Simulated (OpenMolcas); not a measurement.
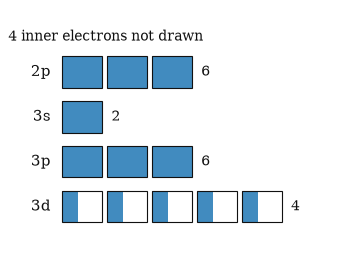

The outer shells of the leading configuration of the lowest level: a box for each of the 2l + 1 orbitals, shaded by the share of the shell that is filled, with the electron count at the right.

**Fe⁴⁺: multiconfigurational calculation (part 1 of 2)**

Fe⁴⁺, among 6 point charges of −1 e at 1.66 Å, octahedron (Oh), whose field is part of the energies. Computed at this level: state-averaged CASSCF, active space 4 electrons in the shell 3d, basis ANO-RCC-VDZP, DKH2 scalar Hamiltonian, spin-orbit coupling by RASSI with atomic mean-field integrals (OpenMolcas).

### The program's output (extracts)
```
--- SEWARD ---
Basis set label: FE.ANO-RCC...5S4P2D1F.

      Electronic valence basis set:
      ------------------
      Associated Effective Charge  26.000000 au
      Associated Actual Charge     26.000000 au
      Nuclear Model: Point charge

      Shell  nPrim  nBasis  Cartesian Spherical Contaminant
         s      21       5        X
         p      15       4        X
         d      10       2                 X
         f       6       1                 X
                  Relativistic Douglas-Kroll-Hess integrals:
                    - DKH order of Hamiltonian: 2
                    - DKH order of Properties : 0
                  Atomic mean-field integrals
--- RASSCF ---
Wave function specifications:
      -----------------------------

      Number of closed shell electrons          18
      Number of electrons in active shells       4
      Max number of holes in RAS1 space          0
      Max nr of electrons in RAS3 space          0
      Number of inactive orbitals                9
      Number of active orbitals                  5
      Number of secondary orbitals              20
      Spin quantum number                      2.0
      State symmetry                             1
Orbital specifications:
      -----------------------

      Symmetry species                           1   2
                                                ag  au
      Frozen orbitals                            0   0
      Inactive orbitals                          3   6
      Active orbitals                            5   0
      RAS1 orbitals                              0   0
      RAS2 orbitals                              5   0
      RAS3 orbitals                              0   0
      Secondary orbitals                         7  13
      Deleted orbitals                           0   0
      Number of basis functions                 15  19
      Number of CSFs                             5
      Number of root(s) required                 5
      Iter CI   SX   CI       RASSCF       Energy    max ROT     max BLB   max BLB  Level Ln srch  Step   QN
          iter iter root      energy       change     param      element    value   shift minimum  type update
 Nr of preliminary CI iterations:   1
      Total energies have been shifted. Add                -1000.00 au
        1   1    5    0  -274.57181047    0.00E+00  -2.38E-01*   4  10 2 -6.50E-01*  0.00   0.00    SX    NO
        2   1    5    0  -275.13223746   -5.60E-01*  2.71E-02    5  11 2  2.39E-01*  0.00   0.00    SX    NO
        3   1    4    0  -275.14834379   -1.61E-02* -2.28E-02    6  12 2 -3.78E-02*  0.00   0.00    SX    NO
        4   1    4    0  -275.15016004   -1.82E-03* -9.92E-03    5  11 2  2.42E-02*  0.00   0.00    SX    NO
        5   1    4    0  -275.15054247   -3.82E-04*  3.25E-03    6  12 2 -1.09E-02*  0.00   0.67    QN   YES
        6   1    3    0  -275.15065997   -1.18E-04* -7.69E-05    6  12 2 -1.31E-04*  0.00   1.02    QN   YES
        7   1    3    0  -275.15066002   -4.67E-08* -8.14E-07    6  12 2  6.33E-06   0.00   1.00    QN   YES
        8   1    2    0  -275.15066002   -2.75E-11   5.79E-08    6  12 2  5.16E-07   0.00   1.06    QN   YES
      Convergence after  8 iterations
        9   1    2    0  -275.15066002    9.09E-13   5.79E-08    6  16 2  9.70E-09   0.00   1.06    QN   YES
      Natural orbitals and occupation numbers for root  1
      sym 1:   1.000000   1.000000   1.000000   0.000000   1.000000
      Natural orbitals and occupation numbers for root  2
      sym 1:   1.000000   0.000000   1.000000   1.000000   1.000000
      Natural orbitals and occupation numbers for root  3
      sym 1:   1.000000  -0.000000   1.000000   1.000000   1.000000
::    RASSCF root number  1 Total energy:  -1275.15789205
::    RASSCF root number  2 Total energy:  -1275.15789205
::    RASSCF root number  3 Total energy:  -1275.14583866
::    RASSCF root number  4 Total energy:  -1275.14583866
::    RASSCF root number  5 Total energy:  -1275.14583866
--- RASSCF ---
Wave function specifications:
      -----------------------------

      Number of closed shell electrons          18
      Number of electrons in active shells       4
      Max number of holes in RAS1 space          0
      Max nr of electrons in RAS3 space          0
      Number of inactive orbitals                9
      Number of active orbitals                  5
      Number of secondary orbitals              20
      Spin quantum number                      1.0
      State symmetry                             1
Orbital specifications:
      -----------------------

      Symmetry species                           1   2
                                                ag  au
      Frozen orbitals                            0   0
      Inactive orbitals                          3   6
      Active orbitals                            5   0
      RAS1 orbitals                              0   0
      RAS2 orbitals                              5   0
      RAS3 orbitals                              0   0
      Secondary orbitals                         7  13
      Deleted orbitals                           0   0
      Number of basis functions                 15  19
      Number of CSFs                            45
      Number of root(s) required                45
      Iter CI   SX   CI       RASSCF       Energy    max ROT     max BLB   max BLB  Level Ln srch  Step   QN
          iter iter root      energy       change     param      element    value   shift minimum  type update
 Nr of preliminary CI iterations:   1
      Total energies have been shifted. Add                -1000.00 au
        1   1    3    0  -274.96385363    0.00E+00   1.49E-02    4  11 1 -1.73E-02*  0.00   0.00    SX    NO
        2   1    4    0  -274.96468463   -8.31E-04* -4.88E-03    6  10 2 -1.44E-02*  0.00   0.00    SX    NO
        3   1    4    0  -274.96479392   -1.09E-04*  2.47E-03    6  10 2  5.61E-03*  0.00   0.00    SX    NO
        4   1    4    0  -274.96481729   -2.34E-05*  1.15E-03    6  10 2 -2.73E-03*  0.00   0.00    SX    NO
        5   1    4    0  -274.96482248   -5.19E-06*  3.67E-04    6  10 2  1.28E-03*  0.00   0.68    QN   YES
        6   1    2    0  -274.96482395   -1.47E-06*  3.82E-07    6  10 2  1.48E-06   0.00   1.00    QN   YES
        7   1    1    0  -274.96482395   -1.59E-12   2.11E-10    6   7 2  4.55E-08   0.00   1.00    QN   YES
      Convergence after  7 iterations
        8   1    1    0  -274.96482395   -9.09E-13   2.11E-10    6   7 2  4.57E-08   0.00   1.00    QN   YES
      Natural orbitals and occupation numbers for root  1
      sym 1:   1.001840   0.309404   1.531424   0.169530   0.987802
      Natural orbitals and occupation numbers for root  2
      sym 1:   1.001748   0.169797   0.987882   0.309051   1.531522
      Natural orbitals and occupation numbers for root  3
      sym 1:   1.523654   0.153819   0.995786   0.331154   0.995587
::    RASSCF root number  1 Total energy:  -1275.04030772
::    RASSCF root number  2 Total energy:  -1275.04030772
::    RASSCF root number  3 Total energy:  -1275.04030772
::    RASSCF root number  4 Total energy:  -1275.03474673
::    RASSCF root number  5 Total energy:  -1275.03474673
::    RASSCF root number  6 Total energy:  -1275.02860905
::    RASSCF root number  7 Total energy:  -1275.02860905
::    RASSCF root number  8 Total energy:  -1275.02860905
::    RASSCF root number  9 Total energy:  -1275.02796902
::    RASSCF root number 10 Total energy:  -1275.02796902
::    RASSCF root number 11 Total energy:  -1275.02796902
::    RASSCF root number 12 Total energy:  -1275.01707855
::    RASSCF root number 13 Total energy:  -1275.01707855
::    RASSCF root number 14 Total energy:  -1275.01707855
::    RASSCF root number 15 Total energy:  -1275.01671037
::    RASSCF root number 16 Total energy:  -1275.01105062
::    RASSCF root number 17 Total energy:  -1275.01105062
::    RASSCF root number 18 Total energy:  -1275.01105062
::    RASSCF root number 19 Total energy:  -1275.00550904
::    RASSCF root number 20 Total energy:  -1275.00051865
::    RASSCF root number 21 Total energy:  -1275.00051865
::    RASSCF root number 22 Total energy:  -1275.00051865
::    RASSCF root number 23 Total energy:  -1274.99889645
::    RASSCF root number 24 Total energy:  -1274.99889645
::    RASSCF root number 25 Total energy:  -1274.99830967
::    RASSCF root number 26 Total energy:  -1274.99830967
::    RASSCF root number 27 Total energy:  -1274.99830967
::    RASSCF root number 28 Total energy:  -1274.98923313
::    RASSCF root number 29 Total energy:  -1274.98923313
::    RASSCF root number 30 Total energy:  -1274.98923313
--- RASSCF ---
Wave function specifications:
      -----------------------------

      Number of closed shell electrons          18
      Number of electrons in active shells       4
      Max number of holes in RAS1 space          0
      Max nr of electrons in RAS3 space          0
      Number of inactive orbitals                9
      Number of active orbitals                  5
      Number of secondary orbitals              20
      Spin quantum number                      0.0
      State symmetry                             1
Orbital specifications:
      -----------------------

      Symmetry species                           1   2
                                                ag  au
      Frozen orbitals                            0   0
      Inactive orbitals                          3   6
      Active orbitals                            5   0
      RAS1 orbitals                              0   0
      RAS2 orbitals                              5   0
      RAS3 orbitals                              0   0
      Secondary orbitals                         7  13
      Deleted orbitals                           0   0
      Number of basis functions                 15  19
      Number of CSFs                            50
      Number of root(s) required                50
      Iter CI   SX   CI       RASSCF       Energy    max ROT     max BLB   max BLB  Level Ln srch  Step   QN
          iter iter root      energy       change     param      element    value   shift minimum  type update
 Nr of preliminary CI iterations:   1
      Total energies have been shifted. Add                -1000.00 au
        1   1    3    0  -274.87239856    0.00E+00   6.40E-03    8  12 1  7.46E-03*  0.00   0.00    SX    NO
        2   1    4    0  -274.87261551   -2.17E-04* -2.04E-03    5  11 2 -7.34E-03*  0.00   0.00    SX    NO
        3   1    4    0  -274.87264299   -2.75E-05*  1.04E-03    5  11 2  2.78E-03*  0.00   0.00    SX    NO
        4   1    4    0  -274.87264876   -5.77E-06* -4.74E-04    5  11 2 -1.35E-03*  0.00   0.00    SX    NO
        5   1    4    0  -274.87265001   -1.25E-06*  1.51E-04    5  11 2  6.26E-04*  0.00   0.68    QN   YES
        6   1    2    0  -274.87265036   -3.47E-07* -1.17E-07    1  12 2 -2.91E-07   0.00   1.00    QN   YES
        7   1    1    0  -274.87265036    1.14E-12  -1.83E-11    5   8 2  2.79E-08   0.00   0.04    QN   YES
      Convergence after  7 iterations
        8   1    1    0  -274.87265036   -1.14E-12  -1.83E-11    5   8 2  2.79E-08   0.00   0.04    QN   YES
      Natural orbitals and occupation numbers for root  1
      sym 1:   0.267424   0.874346   1.168004   0.340828   1.349399
      Natural orbitals and occupation numbers for root  2
      sym 1:   0.340828   1.386819   1.093162   0.267424   0.911767
      Natural orbitals and occupation numbers for root  3
      sym 1:   0.084968   0.957069   1.031520   0.407241   1.519202
::    RASSCF root number  1 Total energy:  -1274.98010940
::    RASSCF root number  2 Total energy:  -1274.98010940
::    RASSCF root number  3 Total energy:  -1274.97991312
::    RASSCF root number  4 Total energy:  -1274.97991312
::    RASSCF root number  5 Total energy:  -1274.97991312
::    RASSCF root number  6 Total energy:  -1274.97417811
::    RASSCF root number  7 Total energy:  -1274.97020626
::    RASSCF root number  8 Total energy:  -1274.97020626
::    RASSCF root number  9 Total energy:  -1274.97020626
::    RASSCF root number 10 Total energy:  -1274.96950058
::    RASSCF root number 11 Total energy:  -1274.96832399
::    RASSCF root number 12 Total energy:  -1274.96832399
::    RASSCF root number 13 Total energy:  -1274.96832399
::    RASSCF root number 14 Total energy:  -1274.96153784
::    RASSCF root number 15 Total energy:  -1274.96153784
::    RASSCF root number 16 Total energy:  -1274.96153784
::    RASSCF root number 17 Total energy:  -1274.95567595
::    RASSCF root number 18 Total energy:  -1274.95567595
::    RASSCF root number 19 Total energy:  -1274.94667080
::    RASSCF root number 20 Total energy:  -1274.94667080
::    RASSCF root number 21 Total energy:  -1274.94667080
::    RASSCF root number 22 Total energy:  -1274.94416281
::    RASSCF root number 23 Total energy:  -1274.92072806
::    RASSCF root number 24 Total energy:  -1274.92035123
::    RASSCF root number 25 Total energy:  -1274.92035123
::    RASSCF root number 26 Total energy:  -1274.90588579
::    RASSCF root number 27 Total energy:  -1274.90588579
::    RASSCF root number 28 Total energy:  -1274.90588579
::    RASSCF root number 29 Total energy:  -1274.87529887
::    RASSCF root number 30 Total energy:  -1274.87529887
```

(Continued in part 2.) Outcome of the run: converged.

Timing: the OpenMolcas run behind this took 23 s of wall time on one thread of Arm Neoverse V1. The command was `OMP_NUM_THREADS=1 MOLCAS_MEM=1689 MOLCAS_PROJECT=a pymolcas a.inp > a.log`. The host was shared, so the time is rough.
